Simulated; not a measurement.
**Hf₂IrSi₈: geometry relaxation (part 1 of 3)**

The run: geometry relaxation of Hf₂IrSi₈ (defect cell, 11 atoms in the cell). Method and program: DFT PBE, scalar-relativistic, plane waves, PAW, no spin polarisation.

The structure derives from an entry of the Crystallography Open Database. It belongs to a series of runs on one base structure; here: Ir after trading places with the vacancy, charge +0, atoms relaxed. Figures and captions count atoms from 1; the log counts them from 0 in places.

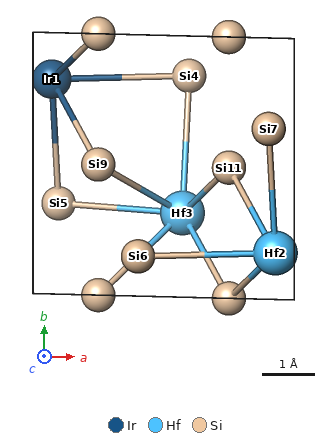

Figure 1. The input geometry (ball-and-stick view of the cell of the calculation, along the c axis; atoms are numbered from 1 in the order of the input). An atom can appear more than once, as a periodic image.

Input file:
```yaml
crystal:
  lattice:
    - [-3.6825349257, 0.0, 3.6597919909]
    - [-3.6825349257, 0.0, -3.6597919909]
    - [-1.8412674628, -7.2960000319, 0.0]
  atoms:
    - { symbol: Ir, position: [0.0722686181, 0.8222686181, 1.2109255276] }
    - { symbol: Hf, position: [0.9277313819, 0.1777313819, 0.7890744724] }
    - { symbol: Hf, position: [0.5722686181, 0.3222686181, 0.2109255276] }
    - { symbol: Si, position: [0.5978601349, 0.8478601349, 0.1085594603] }
    - { symbol: Si, position: [0.0978601349, 0.3478601349, 0.1085594603] }
    - { symbol: Si, position: [0.4021398651, 0.1521398651, 0.8914405397] }
    - { symbol: Si, position: [0.9021398651, 0.6521398651, 0.8914405397] }
    - { symbol: Si, position: [0.7498590855, 0.9998590855, 0.5005636581] }
    - { symbol: Si, position: [0.2498590855, 0.4998590855, 0.5005636581] }
    - { symbol: Si, position: [0.2501409145, 0.0001409145, 0.4994363419] }
    - { symbol: Si, position: [0.7501409145, 0.5001409145, 0.4994363419] }
basis:
  ecutwfc: 420
  xc_grid: 2
kpoints:
  mp_grid: { grid: [5, 5, 3], shift: [0.0, 0.0, 0.0] }
hamiltonian:
  xc: pbe
scf:
  occupations: { method: gaussian, width: 0.1 }
output:
  forces: true
  stress: false
  eigenvalues: true
  write_density: true
  write_potential: true
  elf: true
  volumetric_format: npy
relax:
  adjacent_minimum: "off"
  f_tol: 0.02
  max_steps: 60
```

Run as:
```bash
dft run input.yaml --threads 4 --pin off --max-ram 10240MiB --backend cpu --events-out ev --progress --plain --runs-dir out
```

What the program printed:
```
Engine: dft, aarch64-unknown-linux-gnu
Pseudopotentials: kind: paw
Pseudopotential: Ir, paw, valence charge 17, recommended cutoff 420 eV (normal), Ir.paw
Pseudopotential: Hf, paw, valence charge 26, recommended cutoff 420 eV (normal), Hf.paw
Pseudopotential: Si, paw, valence charge 4, recommended cutoff 420 eV (normal), Si.paw
Functional definition: PBE
  parameter kappa = 0.804
  parameter beta = 0.06672455060314922
  exchange = pbe_x(kappa = kappa, mu = beta*pi^2/3)
  correlation = pbe_c(beta = beta)
Crystal: 11 atoms, lattice volume = 196.661 Å³
Basis set: ecut = 420 eV, 3855 PW (Γ), exchange–correlation on 72×72×108 points (8 copies of the dense FFT grid, shifted against one another)
Bands: 62, of which v1, the nominal top of the filled ones, is band 51 counted from 1 (50 counted from 0)
Symmetry: 1 space group operations
Space group: P1 (ITA 1), of the structure as read, at distance tolerance 5.8e-5 Å
k-points: 38 of 75 (time reversal used)
Non-local potential: Ir, projectors of the file, l = 0: 3, l = 1: 2, l = 2: 2, l = 3: 1
Non-local potential: Hf, projectors of the file, l = 0: 3, l = 1: 2, l = 2: 2, l = 3: 3
Non-local potential: Si, projectors of the file, l = 0: 2, l = 1: 2, l = 2: 2
PAW form: soft (Blöchl's): semilocal exchange-correlation on the pseudo side does not see the compensation charge
PAW one-centre angular grid: Ir, 590 points (default); XC on 64 Gauss nodes
PAW one-centre angular grid: Hf, 590 points (default); XC on 64 Gauss nodes
PAW one-centre angular grid: Si, 110 points (default); XC on 64 Gauss nodes
Initial density: superposition of atomic densities (neutral atoms: chi_scale 0, normalization atom), corrected by the library's trained network
Initial wavefunctions: pseudopotential atomic-orbital guess
Functional: x = pbe(κ = 0.804, μ = 0.2195149727645171), c = pbe(β = 0.06672455060314922)
SCF iter   1: F=—  HF=-48465.081757 eV  |F-HF|=—  |Δ(HF+E_count)|=         —  Δρ=5.35e-3  dr2=7.06e-2  ethr=1.77e-3  ⟨swp⟩=7.4  Hψ=9614  notcnv=0
preconditioner: auto → Kerker (q_TF=auto, 2.442 Å⁻¹)  [metal: Δε(μ)=0.003 eV  Ē_g=9.224 eV  σ=0.100 eV  W_gap=0.01  n_scr=42 (ndim 8)  ℏωp=23.2 eV  f_vac=0.010  D(μ)=5.49/eV (n_scr^D=34)]
SCF iter   2: F=—  HF=-48465.079472 eV  |F-HF|=—  |Δ(HF+E_count)|=   2.29e-3  Δρ=3.13e-3  dr2=2.92e-2  ethr=6.99e-5  ⟨swp⟩=1.8  Hψ=2984  notcnv=0
SCF iter   3: F=—  HF=-48465.076691 eV  |F-HF|=—  |Δ(HF+E_count)|=   2.78e-3  Δρ=5.73e-4  dr2=6.65e-4  ethr=2.89e-5  ⟨swp⟩=2.0  Hψ=2808  notcnv=0
SCF iter   4: F=—  HF=-48465.076572 eV  |F-HF|=—  |Δ(HF+E_count)|=   1.18e-4  Δρ=2.06e-4  dr2=1.23e-4  ethr=6.59e-7  ⟨swp⟩=2.0  Hψ=4087  notcnv=0
SCF iter   5: F=—  HF=-48465.076545 eV  |F-HF|=—  |Δ(HF+E_count)|=   2.70e-5  Δρ=1.05e-4  dr2=4.70e-5  ethr=1.21e-7  ⟨swp⟩=2.0  Hψ=4084  notcnv=0
SCF iter   6: F=-48465.076528 eV  HF=-48465.076531 eV  |F-HF|=3.31e-6  |Δ(HF+E_count)|=   1.39e-5  Δρ=4.45e-5  dr2=8.94e-6  ethr=9.90e-9  ⟨swp⟩=15.3  Hψ=20785  notcnv=0
SCF 1 converged in 6 iterations: F = -48465.076528 eV  dr2 = 8.94e-6
  greatest PAW one-centre occupation: 1.000 electrons in one spin orbital (limit 2), on the Ir atom at site 0 (counted from 0), in its partial waves of l = 0
relax step   1: F+E_penalty+E_count = -48465.07652817 eV  Δ(F+E_penalty+E_count) = +0.000e0 eV  max|allowed force component| = 6.312e-1 eV/Å  Δτ_max = 0.0000 Å  (6 SCF iters, dr2 threshold 1.00e-5 eV, accepted)
Initial density: handed on by an earlier stage of this run
Initial wavefunctions: those handed on with the density
iter 1 solved again at ethr=1.26e-4 eV; its pass at ethr=3.10e-3 eV (dr2=1.27e-1 eV) is discarded
SCF iter   1: F=—  HF=-48465.286028 eV  |F-HF|=—  |Δ(HF+E_count)|=         —  Δρ=7.10e-3  dr2=1.31e-1  ethr=1.26e-4  ⟨swp⟩=1.1  Hψ=7707  notcnv=0  defer=159
preconditioner: auto → LDOS  [metal: Δε(μ)=0.040 eV  Ē_g=9.247 eV  σ=0.100 eV  W_gap=0.22  n_scr=42 (ndim 8)  ℏωp=23.2 eV  f_vac=0.011  D(μ)=4.54/eV (n_scr^D=30)  β→1.0]
SCF iter   2: F=—  HF=-48465.274789 eV  |F-HF|=—  |Δ(HF+E_count)|=   1.12e-2  Δρ=4.05e-3  dr2=7.17e-2  ethr=1.26e-4  ⟨swp⟩=2.0  Hψ=4281  notcnv=0  defer=159
SCF iter   3: F=—  HF=-48465.255144 eV  |F-HF|=—  |Δ(HF+E_count)|=   1.96e-2  Δρ=9.50e-4  dr2=2.98e-3  ethr=7.10e-5  ⟨swp⟩=2.0  Hψ=4166  notcnv=0  defer=159
SCF iter   4: F=—  HF=-48465.254452 eV  |F-HF|=—  |Δ(HF+E_count)|=   6.92e-4  Δρ=1.95e-4  dr2=1.06e-4  ethr=2.95e-6  ⟨swp⟩=2.0  Hψ=4051  notcnv=0  defer=159
SCF iter   5: F=-48465.254434 eV  HF=-48465.254451 eV  |F-HF|=1.64e-5  |Δ(HF+E_count)|=   1.41e-6  Δρ=7.26e-5  dr2=1.78e-5  ethr=2.47e-8  ⟨swp⟩=17.2  Hψ=22281  notcnv=0
SCF 2 converged in 5 iterations: F = -48465.254434 eV  dr2 = 1.78e-5
relax step   2: F+E_penalty+E_count = -48465.25443422 eV  Δ(F+E_penalty+E_count) = -1.779e-1 eV  max|allowed force component| = 4.207e-1 eV/Å  Δτ_max = 0.1040 Å  (5 SCF iters, dr2 threshold 2.49e-5 eV, accepted)
SCF iter   1: F=—  HF=-48465.394344 eV  |F-HF|=—  |Δ(HF+E_count)|=         —  Δρ=6.97e-3  dr2=1.06e-1  ethr=1.67e-3  ⟨swp⟩=4.0  Hψ=5067  notcnv=0  defer=164
preconditioner: auto → Kerker (q_TF=auto, 2.442 Å⁻¹)  [metal: Δε(μ)=0.054 eV  Ē_g=9.247 eV  σ=0.100 eV  W_gap=0.30  n_scr=42 (ndim 8)  ℏωp=23.2 eV  f_vac=0.009  D(μ)=4.83/eV (n_scr^D=30)]
SCF iter   2: F=—  HF=-48465.380402 eV  |F-HF|=—  |Δ(HF+E_count)|=   1.39e-2  Δρ=3.94e-3  dr2=3.78e-2  ethr=1.05e-4  ⟨swp⟩=1.1  Hψ=2738  notcnv=0  defer=163
SCF iter   3: F=—  HF=-48465.374494 eV  |F-HF|=—  |Δ(HF+E_count)|=   5.91e-3  Δρ=5.27e-4  dr2=1.17e-3  ethr=3.75e-5  ⟨swp⟩=2.0  Hψ=3839  notcnv=0  defer=163
SCF iter   4: F=—  HF=-48465.374385 eV  |F-HF|=—  |Δ(HF+E_count)|=   1.09e-4  Δρ=3.10e-4  dr2=3.36e-4  ethr=1.16e-6  ⟨swp⟩=2.0  Hψ=4048  notcnv=0  defer=163
SCF iter   5: F=—  HF=-48465.374232 eV  |F-HF|=—  |Δ(HF+E_count)|=   1.53e-4  Δρ=1.14e-4  dr2=6.44e-5  ethr=3.33e-7  ⟨swp⟩=2.0  Hψ=4031  notcnv=0  defer=163
SCF iter   6: F=-48465.374225 eV  HF=-48465.374228 eV  |F-HF|=3.25e-6  |Δ(HF+E_count)|=   3.72e-6  Δρ=4.21e-5  dr2=1.04e-5  ethr=1.10e-8  ⟨swp⟩=16.9  Hψ=20964  notcnv=0
SCF 3 converged in 6 iterations: F = -48465.374225 eV  dr2 = 1.04e-5
relax step   3: F+E_penalty+E_count = -48465.37422477 eV  Δ(F+E_penalty+E_count) = -1.198e-1 eV  max|allowed force component| = 2.527e-1 eV/Å  Δτ_max = 0.1835 Å  (6 SCF iters, dr2 threshold 1.11e-5 eV, accepted)
SCF iter   1: F=—  HF=-48465.450122 eV  |F-HF|=—  |Δ(HF+E_count)|=         —  Δρ=6.45e-3  dr2=8.68e-2  ethr=8.33e-4  ⟨swp⟩=4.3  Hψ=5082  notcnv=0  defer=156
preconditioner: auto → Kerker (q_TF=auto, 2.442 Å⁻¹)  [metal: Δε(μ)=0.023 eV  Ē_g=9.243 eV  σ=0.100 eV  W_gap=0.13  n_scr=42 (ndim 8)  ℏωp=23.2 eV  f_vac=0.008  D(μ)=4.90/eV (n_scr^D=30)]
SCF iter   2: F=—  HF=-48465.437180 eV  |F-HF|=—  |Δ(HF+E_count)|=   1.29e-2  Δρ=3.71e-3  dr2=3.12e-2  ethr=8.60e-5  ⟨swp⟩=1.0  Hψ=2737  notcnv=0  defer=156
SCF iter   3: F=—  HF=-48465.431419 eV  |F-HF|=—  |Δ(HF+E_count)|=   5.76e-3  Δρ=4.64e-4  dr2=4.77e-4  ethr=3.09e-5  ⟨swp⟩=2.0  Hψ=4011  notcnv=0  defer=156
SCF iter   4: F=—  HF=-48465.431444 eV  |F-HF|=—  |Δ(HF+E_count)|=   2.50e-5  Δρ=2.65e-4  dr2=1.47e-4  ethr=4.72e-7  ⟨swp⟩=2.0  Hψ=4090  notcnv=0  defer=156
SCF iter   5: F=—  HF=-48465.431299 eV  |F-HF|=—  |Δ(HF+E_count)|=   1.46e-4  Δρ=9.26e-5  dr2=2.09e-5  ethr=1.46e-7  ⟨swp⟩=2.0  Hψ=4050  notcnv=0  defer=156
SCF iter   6: F=-48465.431298 eV  HF=-48465.431299 eV  |F-HF|=3.90e-7  |Δ(HF+E_count)|=   8.85e-8  Δρ=2.75e-5  dr2=2.28e-6  ethr=2.07e-8  ⟨swp⟩=18.3  Hψ=23222  notcnv=0
SCF 4 converged in 6 iterations: F = -48465.431298 eV  dr2 = 2.28e-6
relax step   4: F+E_penalty+E_count = -48465.43129820 eV  Δ(F+E_penalty+E_count) = -5.707e-2 eV  max|allowed force component| = 1.934e-1 eV/Å  Δτ_max = 0.1583 Å  (6 SCF iters, dr2 threshold 2.31e-5 eV, accepted)
SCF iter   1: F=—  HF=-48465.509170 eV  |F-HF|=—  |Δ(HF+E_count)|=         —  Δρ=9.21e-3  dr2=1.38e-1  ethr=1.36e-3  ⟨swp⟩=4.0  Hψ=5206  notcnv=0  defer=143
preconditioner: auto → Kerker (q_TF=auto, 2.442 Å⁻¹)  [metal: Δε(μ)=0.008 eV  Ē_g=9.245 eV  σ=0.100 eV  W_gap=0.04  n_scr=42 (ndim 8)  ℏωp=23.2 eV  f_vac=0.007  D(μ)=5.34/eV (n_scr^D=34)]
SCF iter   2: F=—  HF=-48465.484240 eV  |F-HF|=—  |Δ(HF+E_count)|=   2.49e-2  Δρ=5.16e-3  dr2=4.81e-2  ethr=1.36e-4  ⟨swp⟩=1.1  Hψ=2741  notcnv=0  defer=150
SCF iter   3: F=—  HF=-48465.474360 eV  |F-HF|=—  |Δ(HF+E_count)|=   9.88e-3  Δρ=6.45e-4  dr2=1.12e-3  ethr=4.77e-5  ⟨swp⟩=2.0  Hψ=4005  notcnv=0  defer=150
SCF iter   4: F=—  HF=-48465.474287 eV  |F-HF|=—  |Δ(HF+E_count)|=   7.27e-5  Δρ=2.22e-4  dr2=1.34e-4  ethr=1.11e-6  ⟨swp⟩=2.0  Hψ=3780  notcnv=0  defer=150
SCF iter   5: F=—  HF=-48465.474196 eV  |F-HF|=—  |Δ(HF+E_count)|=   9.14e-5  Δρ=1.12e-4  dr2=3.93e-5  ethr=1.32e-7  ⟨swp⟩=2.0  Hψ=4082  notcnv=0  defer=150
SCF iter   6: F=-48465.474181 eV  HF=-48465.474183 eV  |F-HF|=1.89e-6  |Δ(HF+E_count)|=   1.25e-5  Δρ=4.22e-5  dr2=6.62e-6  ethr=1.34e-8  ⟨swp⟩=17.8  Hψ=24330  notcnv=0
SCF 5 converged in 6 iterations: F = -48465.474181 eV  dr2 = 6.62e-6
relax step   5: F+E_penalty+E_count = -48465.47418143 eV  Δ(F+E_penalty+E_count) = -4.288e-2 eV  max|allowed force component| = 2.402e-1 eV/Å  Δτ_max = 0.1677 Å  (6 SCF iters, dr2 threshold 1.35e-5 eV, accepted)
SCF iter   1: F=—  HF=-48465.516183 eV  |F-HF|=—  |Δ(HF+E_count)|=         —  Δρ=4.76e-3  dr2=5.31e-2  ethr=4.24e-4  ⟨swp⟩=4.0  Hψ=4970  notcnv=0  defer=160
preconditioner: auto → Kerker (q_TF=auto, 2.442 Å⁻¹)  [metal: Δε(μ)=0.010 eV  Ē_g=9.256 eV  σ=0.100 eV  W_gap=0.06  n_scr=42 (ndim 8)  ℏωp=23.2 eV  f_vac=0.007  D(μ)=5.58/eV (n_scr^D=34)]
SCF iter   2: F=—  HF=-48465.510028 eV  |F-HF|=—  |Δ(HF+E_count)|=   6.15e-3  Δρ=2.74e-3  dr2=2.11e-2  ethr=5.26e-5  ⟨swp⟩=1.0  Hψ=2736  notcnv=0  defer=160
SCF iter   3: F=—  HF=-48465.506714 eV  |F-HF|=—  |Δ(HF+E_count)|=   3.31e-3  Δρ=3.19e-4  dr2=3.42e-4  ethr=2.09e-5  ⟨swp⟩=2.0  Hψ=2782  notcnv=0  defer=160
SCF iter   4: F=—  HF=-48465.506706 eV  |F-HF|=—  |Δ(HF+E_count)|=   7.96e-6  Δρ=2.22e-4  dr2=1.24e-4  ethr=3.39e-7  ⟨swp⟩=2.0  Hψ=4087  notcnv=0  defer=160
iter 5 did not close the SCF: its close was put off for the readings that it lacked (scf_convergence_deferred on its scf_iter line)
SCF iter   5: F=-48465.506606 eV  HF=-48465.506616 eV  |F-HF|=1.08e-5  |Δ(HF+E_count)|=   8.96e-5  Δρ=7.89e-5  dr2=2.24e-5  ethr=1.23e-7  ⟨swp⟩=2.0  Hψ=4084  notcnv=0  defer=160
SCF iter   6: F=-48465.506615 eV  HF=-48465.506615 eV  |F-HF|=3.56e-8  |Δ(HF+E_count)|=   1.05e-6  Δρ=1.98e-5  dr2=1.23e-6  ethr=2.21e-8  ⟨swp⟩=16.6  Hψ=20173  notcnv=0
SCF 6 converged in 6 iterations: F = -48465.506615 eV  dr2 = 1.23e-6
relax step   6: F+E_penalty+E_count = -48465.50661529 eV  Δ(F+E_penalty+E_count) = -3.243e-2 eV  max|allowed force component| = 2.370e-1 eV/Å  Δτ_max = 0.0810 Å  (6 SCF iters, dr2 threshold 3.38e-5 eV, accepted)
SCF iter   1: F=—  HF=-48465.552505 eV  |F-HF|=—  |Δ(HF+E_count)|=         —  Δρ=4.42e-3  dr2=5.62e-2  ethr=7.12e-4  ⟨swp⟩=4.1  Hψ=4958  notcnv=0  defer=162
preconditioner: auto → Kerker (q_TF=auto, 2.442 Å⁻¹)  [metal: Δε(μ)=0.025 eV  Ē_g=9.266 eV  σ=0.100 eV  W_gap=0.14  n_scr=42 (ndim 8)  ℏωp=23.2 eV  f_vac=0.007  D(μ)=5.43/eV (n_scr^D=34)]
SCF iter   2: F=—  HF=-48465.547022 eV  |F-HF|=—  |Δ(HF+E_count)|=   5.48e-3  Δρ=2.56e-3  dr2=2.03e-2  ethr=5.56e-5  ⟨swp⟩=1.0  Hψ=2736  notcnv=0  defer=162
SCF iter   3: F=—  HF=-48465.544350 eV  |F-HF|=—  |Δ(HF+E_count)|=   2.67e-3  Δρ=3.43e-4  dr2=3.65e-4  ethr=2.01e-5  ⟨swp⟩=2.1  Hψ=3041  notcnv=0  defer=162
SCF iter   4: F=—  HF=-48465.544254 eV  |F-HF|=—  |Δ(HF+E_count)|=   9.58e-5  Δρ=2.34e-4  dr2=1.32e-4  ethr=3.61e-7  ⟨swp⟩=2.0  Hψ=4084  notcnv=0  defer=162
iter 5 did not close the SCF: its close was put off for the readings that it lacked (scf_convergence_deferred on its scf_iter line)
SCF iter   5: F=-48465.544187 eV  HF=-48465.544204 eV  |F-HF|=1.70e-5  |Δ(HF+E_count)|=   5.05e-5  Δρ=9.76e-5  dr2=2.94e-5  ethr=1.31e-7  ⟨swp⟩=2.0  Hψ=3697  notcnv=0  defer=162
SCF iter   6: F=-48465.544200 eV  HF=-48465.544202 eV  |F-HF|=2.17e-6  |Δ(HF+E_count)|=   1.11e-6  Δρ=2.59e-5  dr2=2.99e-6  ethr=2.91e-8  ⟨swp⟩=17.0  Hψ=20524  notcnv=0
SCF 7 converged in 6 iterations: F = -48465.544200 eV  dr2 = 2.99e-6
relax step   7: F+E_penalty+E_count = -48465.54420031 eV  Δ(F+E_penalty+E_count) = -3.759e-2 eV  max|allowed force component| = 2.343e-1 eV/Å  Δτ_max = 0.1517 Å  (6 SCF iters, dr2 threshold 5.47e-5 eV, accepted)
SCF iter   1: F=—  HF=-48465.626546 eV  |F-HF|=—  |Δ(HF+E_count)|=         —  Δρ=6.66e-3  dr2=1.10e-1  ethr=1.05e-3  ⟨swp⟩=4.2  Hψ=5129  notcnv=0  defer=161
preconditioner: auto → Kerker (q_TF=auto, 2.442 Å⁻¹)  [metal: Δε(μ)=0.007 eV  Ē_g=9.274 eV  σ=0.100 eV  W_gap=0.04  n_scr=42 (ndim 8)  ℏωp=23.2 eV  f_vac=0.007  D(μ)=4.97/eV (n_scr^D=30)]
SCF iter   2: F=—  HF=-48465.612795 eV  |F-HF|=—  |Δ(HF+E_count)|=   1.38e-2  Δρ=3.85e-3  dr2=4.15e-2  ethr=1.08e-4  ⟨swp⟩=1.0  Hψ=2736  notcnv=0  defer=161
SCF iter   3: F=—  HF=-48465.606380 eV  |F-HF|=—  |Δ(HF+E_count)|=   6.42e-3  Δρ=4.66e-4  dr2=5.57e-4  ethr=4.10e-5  ⟨swp⟩=2.0  Hψ=2928  notcnv=0  defer=161
SCF iter   4: F=—  HF=-48465.606357 eV  |F-HF|=—  |Δ(HF+E_count)|=   2.32e-5  Δρ=3.08e-4  dr2=2.17e-4  ethr=5.51e-7  ⟨swp⟩=2.0  Hψ=4086  notcnv=0  defer=161
SCF iter   5: F=—  HF=-48465.606217 eV  |F-HF|=—  |Δ(HF+E_count)|=   1.39e-4  Δρ=1.27e-4  dr2=5.27e-5  ethr=2.15e-7  ⟨swp⟩=2.0  Hψ=4066  notcnv=0  defer=161
SCF iter   6: F=-48465.606207 eV  HF=-48465.606212 eV  |F-HF|=5.85e-6  |Δ(HF+E_count)|=   4.86e-6  Δρ=4.08e-5  dr2=7.41e-6  ethr=5.22e-8  ⟨swp⟩=18.3  Hψ=23952  notcnv=0
SCF 8 converged in 6 iterations: F = -48465.606207 eV  dr2 = 7.41e-6
relax step   8: F+E_penalty+E_count = -48465.60620658 eV  Δ(F+E_penalty+E_count) = -6.201e-2 eV  max|allowed force component| = 1.937e-1 eV/Å  Δτ_max = 0.1962 Å  (6 SCF iters, dr2 threshold 5.35e-5 eV, accepted)
SCF iter   1: F=—  HF=-48465.605311 eV  |F-HF|=—  |Δ(HF+E_count)|=         —  Δρ=1.06e-2  dr2=3.11e-1  ethr=2.24e-3  ⟨swp⟩=4.0  Hψ=5829  notcnv=0  defer=72
preconditioner: auto → Kerker (q_TF=auto, 2.442 Å⁻¹)  [metal: Δε(μ)=0.012 eV  Ē_g=9.285 eV  σ=0.100 eV  W_gap=0.07  n_scr=42 (ndim 8)  ℏωp=23.2 eV  f_vac=0.005  D(μ)=5.89/eV (n_scr^D=38)]
SCF iter   2: F=—  HF=-48465.556240 eV  |F-HF|=—  |Δ(HF+E_count)|=   4.91e-2  Δρ=6.17e-3  dr2=1.22e-1  ethr=3.08e-4  ⟨swp⟩=1.0  Hψ=2741  notcnv=0  defer=155
SCF iter   3: F=—  HF=-48465.534230 eV  |F-HF|=—  |Δ(HF+E_count)|=   2.20e-2  Δρ=7.60e-4  dr2=1.49e-3  ethr=1.20e-4  ⟨swp⟩=2.1  Hψ=3819  notcnv=0  defer=155
SCF iter   4: F=—  HF=-48465.534152 eV  |F-HF|=—  |Δ(HF+E_count)|=   7.83e-5  Δρ=4.39e-4  dr2=5.49e-4  ethr=1.47e-6  ⟨swp⟩=2.0  Hψ=4112  notcnv=0  defer=155
SCF iter   5: F=—  HF=-48465.533822 eV  |F-HF|=—  |Δ(HF+E_count)|=   3.30e-4  Δρ=1.79e-4  dr2=1.60e-4  ethr=5.44e-7  ⟨swp⟩=2.0  Hψ=4124  notcnv=0  defer=155
SCF iter   6: F=-48465.533793 eV  HF=-48465.533797 eV  |F-HF|=3.44e-6  |Δ(HF+E_count)|=   2.52e-5  Δρ=6.30e-5  dr2=1.62e-5  ethr=2.54e-8  ⟨swp⟩=16.5  Hψ=21687  notcnv=0
SCF 9 converged in 6 iterations: F = -48465.533793 eV  dr2 = 1.62e-5
relax step   9: F+E_penalty+E_count = -48465.53379322 eV  Δ(F+E_penalty+E_count) = +7.241e-2 eV  max|allowed force component| = 1.197e0 eV/Å  Δτ_max = 0.1991 Å  (6 SCF iters, dr2 threshold 2.56e-5 eV, rejected (line search))
```

Time and hardware: the PBE relaxation behind this (11 atoms in its input) took 4.4 min on 4 threads of Arm Neoverse V2, with a peak memory of 0.85 GiB. The host was shared with other jobs. The program was a development build.
